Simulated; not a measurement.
## Electronic structure of Al2O3 in real space

Input file:

```
crystal:
  lattice:
    - [2.7964214719, 0.0, 0.0]
    - [-1.398210736, 2.4217720343, 0.0]
    - [0.0, 0.0, 6.8772842619]
  atoms:
    - { symbol: Al, position: [0.0, 0.0, 0.1965477898] }
    - { symbol: Al, position: [0.0, 0.0, 0.8034522102] }
    - { symbol: O, position: [0.3333333333, 0.6666666667, 0.2931655293] }
    - { symbol: O, position: [0.6666666667, 0.3333333333, 0.0] }
    - { symbol: O, position: [0.3333333333, 0.6666666667, 0.7068344707] }
basis:
  ecutwfc: 520.0
kpoints:
  mp_grid: { grid: [9, 9, 4] }
hamiltonian:
  xc: lda
  pseudopotentials: { kind: paw, paw: { folder: soft_1 } }
  dispersion: d3bj
scf:
  occupations: { method: gaussian, width: 0.05 }
output:
  forces: true
  stress: true
  eigenvalues: true
  write_density: true
  write_potential: true
  elf: true
  volumetric_format: npy
```

Command:

```sh
dft run input.yaml --threads 1 --pin off --max-ram 2048MiB --backend cpu --events-out ev --progress --plain --runs-dir out
```

Below, planes, directions and counts refer to the conventional cell (a = 2.80 Å, b = 2.80 Å, c = 6.88 Å, α = 90.00°, β = 90.00°, γ = 120.00°).

Space group P-6m2; a structure from a database of computed crystals, not necessarily the ambient phase; changed on purpose from its base cell (shift of O3 along [0 0 1], its symmetry partners moved alike: +0.000 A in the relaxed cell; volume per atom at fixed shape 9.3150); not relaxed (largest force 0.4 eV/Å); computed pressure about 6 GPa in this cell; PAW files of the earlier set (soft_1).

Theory: DFT LDA+D3(BJ), scalar-relativistic, plane waves, PAW.

The density is the valence pseudo-density of a PAW calculation; it isn't the true density close to the nuclei.

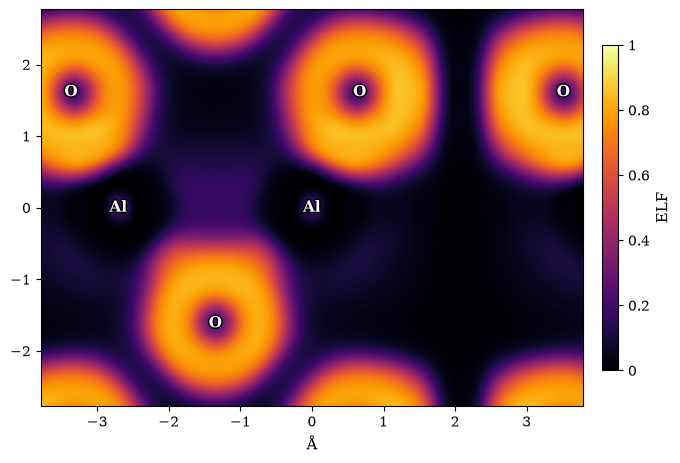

Figure 1. ELF on the (110) plane of the conventional cell.

**What does the map show?**

- Atoms in the plane: Al and O.
- Al–O (1.75 Å): the ELF peaks at about 0.85 in the valence shell of O, 0.6 Å from its nucleus, and is about 0.80 at the midpoint.

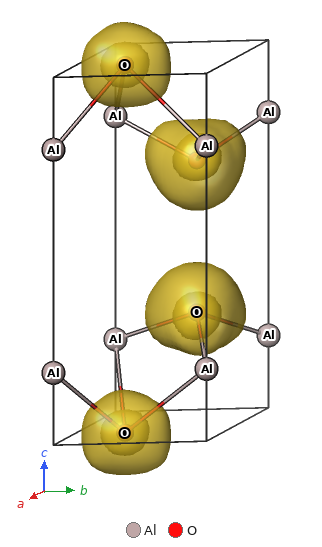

Figure 2. Isosurface of the electron localisation function at 0.75 (yellow), seen slightly off an axis. Only the valence region is drawn (cores and ρ < 0.01 e/Å³ removed). Sticks mark near contacts.

**Where are the electrons localised?**

At this value the surface marks out two regions on O in which the atom's valence shell and bonds are merged and one region wrapped around O (its valence shell), counted in one cell of 5 atoms. Any copies at cell faces, edges or corners count once.

**Metal or insulator at this level of theory?**

It is gapped, with a Kohn–Sham gap of 5.0 eV on the k-point mesh (the band edges may lie off the mesh, which would make the gap smaller).

Run time: the LDA+D3(BJ) single point behind this (5 atoms in its input) needed 10 s on one thread of Arm Neoverse N1, with a peak memory of 0.31 GiB. The host was shared with other jobs. The program was a development build.
